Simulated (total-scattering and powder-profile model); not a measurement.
# SrSi₆: the same powder, randomly packed and textured

SrSi₆ in the orthorhombic space group Cmcm, a = 4.489 Å, b = 10.332 Å and c = 11.709 Å (computed by DFT). The lines were simulated for X-rays of 0.7293 Å, once for crystallites that point in all directions alike and once for a sample with a preferred orientation. Lines that stand closer than their width are drawn as one, and each pattern is scaled to its own strongest.

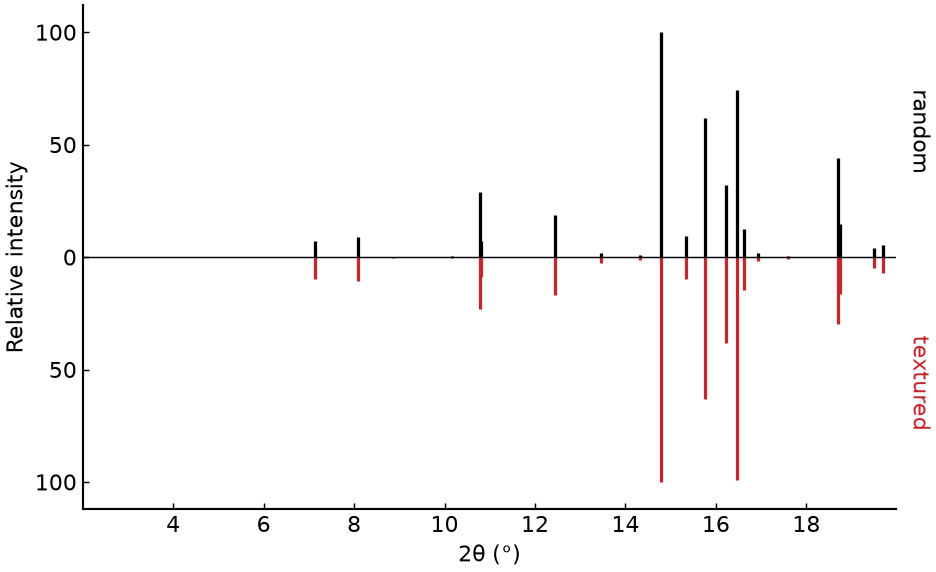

The clearest sign is the peak at 16.5°, (024): 74 % of the strongest in the random powder, 99 % in the textured one. The texture follows the March–Dollase function with parameter 1.2, over 1: crystallites lie mostly with (110) planes standing on the sample's surface, as needles do, and reflections of planes near to (110) lose. Positions don't change, so such a pattern still fits the lattice but not the intensities that the structure alone would give. Whether SrSi₆ takes this structure at room conditions isn't tested here.
